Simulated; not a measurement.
## Bands, cutoff and cost in G0W0 for SrHfO3 (P4mm)

How do accuracy and time trade against each other in G0W0 on SrHfO3 (P4mm)?

Method: G0W0 on LDA, plane waves, PAW; PAW set soft_1.

## Step 1: The starting structure

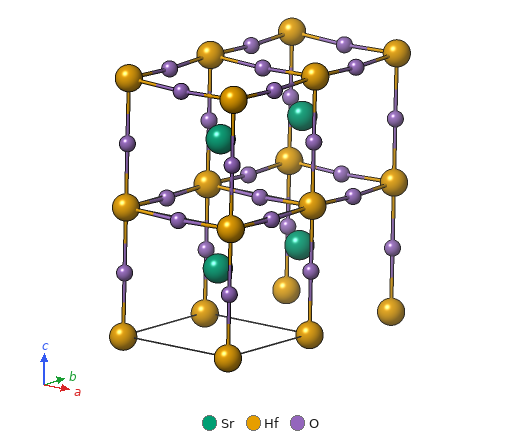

Start, viewed from a free direction; strontium teal, hafnium orange, oxygen purple. 1×2×2 cells are drawn. Some periodic images of atoms are drawn too.

The cell and positions are those that the Materials Project relaxed with its own functionals (PBE, PBE+U or r2SCAN), kept fixed. Spin-orbit coupling is left out unless a step names it.

## Step 2: 92 empty bands, screening to 69 eV

Now the one-shot GW correction: screening in the RPA, then the self-energy of the levels asked for. This step takes PAW set soft_1 files.

File input.yaml:

```yaml
crystal:
  lattice:
    - [4.138109, 0.0, 0.0]
    - [0.0, 4.138109, 0.0]
    - [0.0, 0.0, 4.146736]
  atoms:
    - { symbol: Sr, position: [0.5, 0.5, 0.514816] }
    - { symbol: Hf, position: [0.0, 0.0, 0.992819] }
    - { symbol: O, position: [0.5, 0.0, 0.975217] }
    - { symbol: O, position: [0.0, 0.5, 0.975217] }
    - { symbol: O, position: [0.0, 0.0, 0.485932] }
kpoints:
  mp_grid: { grid: [4, 4, 4] }
hamiltonian:
  xc: lda
  pseudopotentials: { kind: paw, paw: { folder: soft_1 }, xc_functional: pbe }
scf:
  occupations: { method: fixed }
gw:
  n_empty_bands: 92
  ecut_chi: 69
  qp_bands: [v2, c2]
  qp_kpoints: band_edges
  screening: { model: contour_deformation }
```

On the command line:

```sh
$ dft run input.yaml --threads 3 --pin off --max-ram 92160MiB --backend cuda --events-out ev --progress --plain --runs-dir out --devices 1 --max-vram 13GiB
```

Numbers of over 12 decimals in the logs are rounded to 6 here.

The program printed:

```text
GPUs: using 1 of 1 available (devices: 1).
Engine: dft, x86_64-unknown-linux-gnu
Pseudopotentials: kind: paw
Pseudopotential: Sr, paw, valence charge 10, recommended cutoff 420 eV (normal), soft_1/Sr.paw
Pseudopotential: Hf, paw, valence charge 26, recommended cutoff 420 eV (normal), soft_1/Hf.paw
Pseudopotential: O, paw, valence charge 6, recommended cutoff 420 eV (normal), soft_1/O.paw
Functional definition: SPW92
  exchange = slater_x
  correlation = pw_c
device memory: the entry about to start is reckoned to put 1.1 GiB on a device that reports 55.1 GiB free (of which the cap on the GPU budget leaves the run 13.0 GiB)
GPU FFT provider: cuFFT
GPU libraries: cuBLAS 13.8.2, cuFFT 12.4.0, cuSOLVER 12.3.4
Crystal: 5 atoms, lattice volume = 71.008 Å³
Basis set: ecut = 420 eV, 1357 PW (Γ)
Bands: 33, of which v1, the nominal top of the filled ones, is band 27 counted from 1 (26 counted from 0)
Symmetry: 8 space group operations
Space group: P4mm (ITA 99), of the structure as read, at distance tolerance 4.1e-5 Å
k-points: 18 of 64 (time reversal used)
Non-local potential: Sr, projectors of the file, l = 0: 3, l = 1: 2, l = 2: 2
Non-local potential: Hf, projectors of the file, l = 0: 3, l = 1: 2, l = 2: 2, l = 3: 3
Non-local potential: O, projectors of the file, l = 0: 2, l = 1: 2, l = 2: 1
PAW form: soft (Blöchl's): semilocal exchange-correlation on the pseudo side does not see the compensation charge
PAW frozen core: Sr, regenerated for the run's functional, and the local potential with it (the file was generated under x = pbe(κ = 0.804, μ = 0.219515), c = pbe(β = 0.066725))
PAW frozen core: Hf, regenerated for the run's functional, and the local potential with it (the file was generated under x = pbe(κ = 0.804, μ = 0.219515), c = pbe(β = 0.066725))
PAW frozen core: O, regenerated for the run's functional, and the local potential with it (the file was generated under x = pbe(κ = 0.804, μ = 0.219515), c = pbe(β = 0.066725))
PAW one-centre angular grid: Sr, 110 points (default); XC on 64 Gauss nodes
PAW one-centre angular grid: Hf, 590 points (default); XC on 64 Gauss nodes
PAW one-centre angular grid: O, 110 points (default); XC on 64 Gauss nodes
Initial density: superposition of atomic densities (chi_scale 0.1, normalization cell, long waves kept (reshape's long-wave potential 0.00 eV rms))
Initial wavefunctions: pseudopotential atomic-orbital guess
GPU buffer pool allocated for 27000 grid points (all kernels)
GPU transforms: local potential and band sums: pruned to the plane-wave sphere, on 27×27×27
Functional: x = slater, c = lda
SCF iter   1: F=—  HF=-20598.484771 eV  |F-HF|=—  |Δ(HF+E_count)|=         —  Δρ=9.27e-2  dr2=5.08e0  ethr=3.10e-3  ⟨swp⟩=5.2  Hψ=2218  notcnv=0  defer=58
preconditioner: auto → Resta (q_TF=auto, 2.607 Å⁻¹)  ε∞=4.6  [insulator: Δε(μ)=2.078 eV  Ē_g=15.341 eV  n_scr=18 (ndim 8)  ℏωp=29.2 eV  f_vac=0.000  ε∞_Penn≈4.6]
SCF iter   2: F=—  HF=-20597.308933 eV  |F-HF|=—  |Δ(HF+E_count)|=    1.18e0  Δρ=3.42e-2  dr2=7.38e-1  ethr=3.10e-3  ⟨swp⟩=3.1  Hψ=1340  notcnv=0  defer=58
SCF iter   3: F=—  HF=-20597.113379 eV  |F-HF|=—  |Δ(HF+E_count)|=   1.96e-1  Δρ=1.84e-2  dr2=2.16e-1  ethr=1.37e-3  ⟨swp⟩=2.0  Hψ=910  notcnv=0  defer=63
SCF iter   4: F=—  HF=-20597.067152 eV  |F-HF|=—  |Δ(HF+E_count)|=   4.62e-2  Δρ=5.97e-3  dr2=1.50e-2  ethr=4.00e-4  ⟨swp⟩=3.0  Hψ=1131  notcnv=0  defer=66
SCF iter   5: F=—  HF=-20597.070097 eV  |F-HF|=—  |Δ(HF+E_count)|=   2.94e-3  Δρ=2.16e-3  dr2=3.13e-3  ethr=2.78e-5  ⟨swp⟩=2.4  Hψ=1031  notcnv=0  defer=68
SCF iter   6: F=—  HF=-20597.068736 eV  |F-HF|=—  |Δ(HF+E_count)|=   1.36e-3  Δρ=4.46e-4  dr2=1.45e-4  ethr=5.80e-6  ⟨swp⟩=2.0  Hψ=1088  notcnv=0  defer=70
SCF iter   7: F=—  HF=-20597.068835 eV  |F-HF|=—  |Δ(HF+E_count)|=   9.89e-5  Δρ=1.66e-4  dr2=1.92e-5  ethr=2.68e-7  ⟨swp⟩=2.0  Hψ=1050  notcnv=0  defer=63
SCF iter   8: F=—  HF=-20597.068841 eV  |F-HF|=—  |Δ(HF+E_count)|=   5.20e-6  Δρ=6.45e-5  dr2=2.82e-6  ethr=3.56e-8  ⟨swp⟩=2.0  Hψ=1011  notcnv=0  defer=56
SCF iter   9: F=—  HF=-20597.068841 eV  |F-HF|=—  |Δ(HF+E_count)|=   1.56e-7  Δρ=5.98e-5  dr2=1.99e-6  ethr=5.22e-9  ⟨swp⟩=2.1  Hψ=953  notcnv=0  defer=56
SCF iter  10: F=-20597.068840 eV  HF=-20597.068840 eV  |F-HF|=1.19e-8  |Δ(HF+E_count)|=   4.17e-7  Δρ=9.01e-6  dr2=4.57e-8  ethr=1.85e-10  ⟨swp⟩=11.1  Hψ=2973  notcnv=0
SCF 1 converged in 10 iterations: F = -20597.068840 eV  dr2 = 4.57e-8
  greatest PAW one-centre occupation: 0.998 electrons in one spin orbital (limit 2), on the Hf atom at site 1 (counted from 0), in its partial waves of l = 3
device memory: the entry about to start is reckoned to put 1.7 GiB on a device that reports 60.4 GiB free (of which the cap on the GPU budget leaves the run 13.0 GiB)
NSCF: frozen V_eff on 18 k-points
the band table was solved once the SCF had ended and its energy, with any forces and stress, was formed, with the checks that follow a solve (2576 applications of the Hamiltonian). They found nothing against the state; the energy, forces and stress were not computed again (output.eigenvalues in the input reference)
device memory: the entry about to start is reckoned to put 2.3 GiB on a device that reports 60.2 GiB free (of which the cap on the GPU budget leaves the run 13.0 GiB)
NSCF: frozen V_eff on 18 k-points
G₀W₀ screening: q 1/18
[... further progress lines ...]
SCF converged after 10 iterations
Free energy (F): -20597.068840 eV
Harris-Foulkes:  -20597.068840 eV  (|F-HF|=1.19e-8)
Internal energy: -20597.068840 eV  (E = F + TS)
E sigma→0 (E₀):  -20597.068840 eV
Fermi energy:    9.740438 eV
--- Per-component energies (eV) ---
  E_band       = -186.862351
  E_kinetic    = 1140.042264
  E_local      = -9608.642906  (includes V_loc(G=0)·N_el)
  E_nonlocal   = 478.547985
  E_hartree    = 4368.875754
  E_xc         = -649.411920
  E_vxc        = -682.453011  (∫ρ·V_xc dr)
  E_paw        = -10506.151594  (= ΣΔE_a)
  E_vpaw       = -252.104448  (= ΣTr[D̂ρ^β])
  E_aug_tail   = 0.002435  (compensation charges beyond the density's cutoff)
  E_ewald      = -5823.372846
  E_core_change = 3.041987  (= ΣΔE_core)
  E_smearing   = -0.000000  (= −TS)
  E_closure    = -0.000000  (closes the sum)
  Σ components = -20597.068840   (vs F -20597.068840, Δ=0.00e0)
--- Band table (eV; the first three rows and the last of 18) ---
  k-point 0: bands = [... 23 lower, 8.7736, 9.4913, 9.4913, 9.5152, 13.3471, 13.4256, 13.4256, 14.0701, ... 2 higher]
  k-point 1: bands = [... 23 lower, 8.2629, 8.4143, 9.3743, 9.3743, 13.5792, 14.6691, 14.6691, 15.1727, ... 2 higher]
  k-point 2: bands = [... 23 lower, 7.7884, 8.1203, 9.3116, 9.3116, 13.8728, 16.0997, 16.1312, 16.1312, ... 2 higher]
  k-point 17: bands = [... 23 lower, 6.3032, 9.7142, 9.7404, 9.7404, 15.8641, 15.8641, 15.8807, 17.4398, ... 2 higher]
--- G₀W₀: contour deformation, 6 samples at zero and on the imaginary axis and 1 off it, 64 q-points, 92 empty bands' worth ---
  eigenvalues of the whole cell's RPA ε∞ on this k-mesh (on a slab, of 1 + 4πα/V) = 4.4534, 4.4534, 4.4535; static W/v taken at q = 0 is 0.224546
  bands read: the sum over 119 bands ends inside a degenerate multiplet in 2 slots, whose members it reads at an even weight; the widest, k=15: bands 119 to 120 (counted from 1) at 1/2 each
  gw.qp_kpoints: band_edges: 12 of 18 stored k-points solved, in 1 pass; an edge of the gap read off the rows below is read off those points alone
    valence top: of the k-points left out ik 7 came nearest to being solved in a further pass, in band 27 (counted from 1, as in the quasiparticle table): it holds the edge there only if its correction is more favourable than any solved in that band by at least 0.510 eV; those differ by 0.093 eV
    conduction bottom: of the k-points left out ik 4 came nearest to being solved in a further pass, in band 28 (counted from 1, as in the quasiparticle table): it holds the edge there only if its correction is more favourable than any solved in that band by at least 1.369 eV; those differ by 0.331 eV
    ik  band        ε_KS         Σx   Σc(E_QP)       V_xc       Z   E_QP_lin       E_QP  E_QP is
     0    26      9.4913   -27.6166     4.8461   -22.4735  0.7657     9.1933     9.1943  root
     0    27      9.5152   -27.7338     4.8713   -22.5597  0.7659     9.2114     9.2125  root
     0    28     13.3471    -9.7448    -4.2711   -15.5256  0.8266    14.8786    14.8566  root
     0    29     13.4256    -9.8660    -4.2427   -15.6226  0.8258    14.9617    14.9396  root
     1    26      9.3743   -27.5753     4.8717   -22.3920  0.7654     9.0616     9.0628  root
     1    27      9.3743   -27.5753     4.8717   -22.3920  0.7654     9.0616     9.0628  root
     1    28     13.5792   -10.0379    -4.3402   -15.9184  0.8243    15.1432    15.1195  root
     1    29     14.6691   -11.3845    -4.2468   -17.2664  0.8108    16.3345    16.3041  root
     2    26      9.3116   -27.6042     4.9047   -22.3764  0.7652     8.9872     8.9885  root
     2    27      9.3116   -27.6042     4.9047   -22.3764  0.7652     8.9872     8.9885  root
     2    28     13.8728   -10.5462    -4.4387   -16.5697  0.8208    15.4841    15.4576  root
     2    29     16.0997    -8.4384    -4.2597   -14.2098  0.8178    17.6377    17.6114  root
     3    26      9.3513   -27.4699     4.8478   -22.3080  0.7655     9.0361     9.0373  root
     3    27      9.3852   -27.6174     4.8768   -22.4222  0.7656     9.0656     9.0668  root
     3    28     13.6402   -10.1406    -4.3081   -15.9920  0.8238    15.2072    15.1834  root
     3    29     14.5731   -10.9027    -4.2154   -16.7235  0.8137    16.2069    16.1784  root
     6    26      9.2817   -27.4866     4.8813   -22.2779  0.7651     8.9530     8.9543  root
     6    27      9.3147   -27.6257     4.9078   -22.3860  0.7653     8.9815     8.9829  root
     6    28     13.9365   -10.6527    -4.4149   -16.6575  0.8202    15.5531    15.5263  root
     6    29     15.7822   -10.2748    -4.3171   -16.2181  0.8075    17.4416    17.4083  root
     8    26      8.8293   -27.8100     5.0383   -22.3903  0.7661     8.4461     8.4480  root
     8    27      9.6827   -25.4361     4.6444   -20.5436  0.7590     9.4339     9.4346  root
     8    28     16.0446   -13.1571    -4.5044   -19.4914  0.7889    17.9249    17.8745  root
     8    29     16.0720   -13.1794    -4.5016   -19.5169  0.7887    17.9588    17.9080  root
[...]
16    26      9.1944   -24.8636     4.6214   -19.9032  0.7583     8.8539     8.8554  root
    16    27      9.6799   -25.4968     4.6547   -20.6008  0.7589     9.4379     9.4386  root
    16    28     16.1314   -10.6719    -4.4185   -16.7775  0.8053    17.8560    17.8186  root
    16    29     16.1314   -10.6719    -4.4185   -16.7775  0.8053    17.8560    17.8186  root
    17    26      9.7404   -25.5955     4.6616   -20.6954  0.7589     9.5013     9.5020  root
    17    27      9.7404   -25.5955     4.6616   -20.6954  0.7589     9.5013     9.5020  root
    17    28     15.8641    -7.5520    -4.3819   -13.4330  0.8298    17.3876    17.3632  root
    17    29     15.8641    -7.5520    -4.3819   -13.4330  0.8298    17.3876    17.3632  root
```

Wall time 15 s (1 × NVIDIA H100 80GB HBM3 (shared by 6 runs) with 3 threads of AMD EPYC 7R13 (Zen 3), shared host); peak memory 1.1 GiB; 14 s of CPU time.

In the SCF lines HF is the Harris–Foulkes energy and dr2 the Hartree energy of the density residual, in eV; the loop may stop once dr2 is under the threshold and the program's other checks hold. Hψ counts applications of the Hamiltonian.

This step gave:

```
bands summed                                 : 119
RPA ε∞ on this mesh (eigenvalues)            : 4.453, 4.453, 4.453
plane waves in the screening matrix          : 81
q-points in the mesh                         : 64
G0W0 gap on the mesh                         : 5.355 eV
k of the valence top                         : -0.5, -0.5, -0.5
k of the conduction bottom                   : 0, 0, 0
starting gap on the mesh                     : 3.607 eV
Z at the valence top                         : 0.7589
Z at the conduction bottom                   : 0.8266
least direct G0W0 gap on the computed points : 5.644 eV
```

The gap on the mesh goes from 3.61 eV to 5.35 eV, a correction of +1.75 eV. Between the two edge states, bare exchange in place of the xc potential would open the gap by 10.68 eV, and correlation takes back 8.93 eV.

## Step 3: 261 empty bands, screening to 138 eV

Bands and screening cutoff are moved together, since each hides the error of the other.

Edit input.yaml of step 2 so:

```diff
@@ -19,4 +19,4 @@
 gw:
-  n_empty_bands: 92
-  ecut_chi: 69
+  n_empty_bands: 261
+  ecut_chi: 138
   qp_bands: [v2, c2]
```

The program printed:

```text
GPUs: using 1 of 1 available (devices: 1).
[...]
GPU FFT provider: cuFFT
GPU libraries: cuBLAS 13.8.2, cuFFT 12.4.0, cuSOLVER 12.3.4
Crystal: 5 atoms, lattice volume = 71.008 Å³
Basis set: ecut = 420 eV, 1357 PW (Γ)
Bands: 33, of which v1, the nominal top of the filled ones, is band 27 counted from 1 (26 counted from 0)
Symmetry: 8 space group operations
[...]
k-points: 18 of 64 (time reversal used)
[...]
GPU buffer pool allocated for 27000 grid points (all kernels)
[...]
SCF iter   1: F=—  HF=-20598.484771 eV  |F-HF|=—  |Δ(HF+E_count)|=         —  Δρ=9.27e-2  dr2=5.08e0  ethr=3.10e-3  ⟨swp⟩=5.2  Hψ=2218  notcnv=0  defer=58
[...]
SCF iter  10: F=-20597.068840 eV  HF=-20597.068840 eV  |F-HF|=1.19e-8  |Δ(HF+E_count)|=   4.17e-7  Δρ=9.01e-6  dr2=4.57e-8  ethr=1.85e-10  ⟨swp⟩=11.1  Hψ=2973  notcnv=0
SCF 1 converged in 10 iterations: F = -20597.068840 eV  dr2 = 4.57e-8
[...]
NSCF: frozen V_eff on 18 k-points
[...]
G₀W₀ screening: q 1/18
[... further progress lines ...]
SCF converged after 10 iterations
Free energy (F): -20597.068840 eV
[...]
Internal energy: -20597.068840 eV  (E = F + TS)
E sigma→0 (E₀):  -20597.068840 eV
Fermi energy:    9.740438 eV
[...]
--- Band table (eV; the first three rows and the last of 18) ---
  k-point 0: bands = [... 23 lower, 8.7736, 9.4913, 9.4913, 9.5152, 13.3471, 13.4256, 13.4256, 14.0701, ... 2 higher]
  k-point 1: bands = [... 23 lower, 8.2629, 8.4143, 9.3743, 9.3743, 13.5792, 14.6691, 14.6691, 15.1727, ... 2 higher]
  k-point 2: bands = [... 23 lower, 7.7884, 8.1203, 9.3116, 9.3116, 13.8728, 16.0997, 16.1312, 16.1312, ... 2 higher]
  k-point 17: bands = [... 23 lower, 6.3032, 9.7142, 9.7404, 9.7404, 15.8641, 15.8641, 15.8807, 17.4398, ... 2 higher]
[...]
0    26      9.4913   -27.6166     4.5167   -22.4735  0.7601     8.8601     8.8649  root
     0    27      9.5152   -27.7338     4.5452   -22.5597  0.7601     8.8815     8.8863  root
     0    28     13.3471    -9.7448    -4.5589   -15.5256  0.8238    14.5829    14.5689  root
     0    29     13.4256    -9.8660    -4.5355   -15.6226  0.8229    14.6607    14.6468  root
     1    26      9.3743   -27.5753     4.5436   -22.3920  0.7600     8.7295     8.7346  root
     1    27      9.3743   -27.5753     4.5436   -22.3920  0.7600     8.7295     8.7346  root
     1    28     13.5792   -10.0379    -4.6370   -15.9184  0.8214    14.8376    14.8226  root
     1    29     14.6691   -11.3845    -4.5778   -17.2664  0.8066    15.9918    15.9732  root
[...]
17    26      9.7404   -25.5955     4.3439   -20.6954  0.7513     9.1804     9.1843  root
    17    27      9.7404   -25.5955     4.3439   -20.6954  0.7513     9.1804     9.1843  root
    17    28     15.8641    -7.5520    -4.6134   -13.4330  0.8275    17.1486    17.1318  root
    17    29     15.8641    -7.5520    -4.6134   -13.4330  0.8275    17.1486    17.1318  root
```

Run time: 22 s. Hardware: 1 × NVIDIA H100 80GB HBM3 (shared by 6 runs) with 3 threads; peak memory 1.4 GiB; 23 s of CPU time.

This step gave:

* bands summed: 288
* RPA ε∞ on this mesh (eigenvalues): 4.412, 4.413, 4.413
* plane waves in the screening matrix: 251
* q-points in the mesh: 64
* G0W0 gap on the mesh: 5.385 eV
* k of the valence top: -0.5, -0.5, -0.5
* k of the conduction bottom: 0, 0, 0
* starting gap on the mesh: 3.607 eV
* Z at the valence top: 0.7513
* Z at the conduction bottom: 0.8238
* least direct G0W0 gap on the computed points: 5.683 eV

Against the run with 4×4×4 mesh, 92 empty bands, screening to 69 eV, PAW set soft_1 files, the gap moves by +0.03 eV.

## Step 4: 562 empty bands, screening to 230 eV

Edit input.yaml of step 3 so:

```diff
@@ -19,4 +19,4 @@
 gw:
-  n_empty_bands: 261
-  ecut_chi: 138
+  n_empty_bands: 562
+  ecut_chi: 230.0
   qp_bands: [v2, c2]
```

The program printed:

```text
GPUs: using 1 of 1 available (devices: 1).
[...]
GPU FFT provider: cuFFT
GPU libraries: cuBLAS 13.8.2, cuFFT 12.4.0, cuSOLVER 12.3.4
Crystal: 5 atoms, lattice volume = 71.008 Å³
Basis set: ecut = 420 eV, 1357 PW (Γ)
Bands: 33, of which v1, the nominal top of the filled ones, is band 27 counted from 1 (26 counted from 0)
Symmetry: 8 space group operations
[...]
k-points: 18 of 64 (time reversal used)
[...]
1    29     14.6691   -11.3845    -4.7231   -17.2664  0.8053    15.8423    15.8279  root
[...]
17    26      9.7404   -25.5955     4.1304   -20.6954  0.7473     8.9630     8.9708  root
    17    27      9.7404   -25.5955     4.1304   -20.6954  0.7473     8.9630     8.9708  root
    17    28     15.8641    -7.5520    -4.7284   -13.4330  0.8267    17.0305    17.0168  root
    17    29     15.8641    -7.5520    -4.7284   -13.4330  0.8267    17.0305    17.0168  root
[key lines of the parts left out:]
SCF converged after 10 iterations
Free energy (F): -20597.068840 eV
Fermi energy:    9.740438 eV
```

It took 38 s on 1 × NVIDIA H100 80GB HBM3 (shared by 6 runs) with 3 threads; peak memory 2.1 GiB.

Numbers from this step:

```yaml
bands_summed: 589
rpa_eps_infinity_on_this_mesh_eigenvalues: 4.391, 4.392, 4.392
plane_waves_in_the_screening_matrix: 587
g0w0_gap_on_the_mesh: 5.481 eV
k_of_the_valence_top: -0.5, -0.5, -0.5
k_of_the_conduction_bottom: 0, 0, 0
starting_gap_on_the_mesh: 3.607 eV
least_direct_g0w0_gap_on_the_computed_points: 5.791 eV
```

Against the run with 4×4×4 mesh, 261 empty bands, screening to 138 eV, PAW set soft_1 files, the gap moves by +0.10 eV.

(Continued in part 2 of 2.)

[Paths, hosts, dates, memory and timing lines, banners, echoed tables and standing remarks are left out of the program output.]

[Logs are printed without paths, hosts, clocks, repeated set-up lines and the standing remarks that a program may print on its own settings, such as how far it seeks lower states.]

[Runs of the session that timed out or met a known fault of the program may be left out.]

[Cells called generated may have been cut or substituted from an entry of the Crystallography Open Database or the Materials Project.]

[Hosts, paths, dates, database ids (printed as entryN), source tags and the programs' standing remarks are cut or masked in the printed files.]
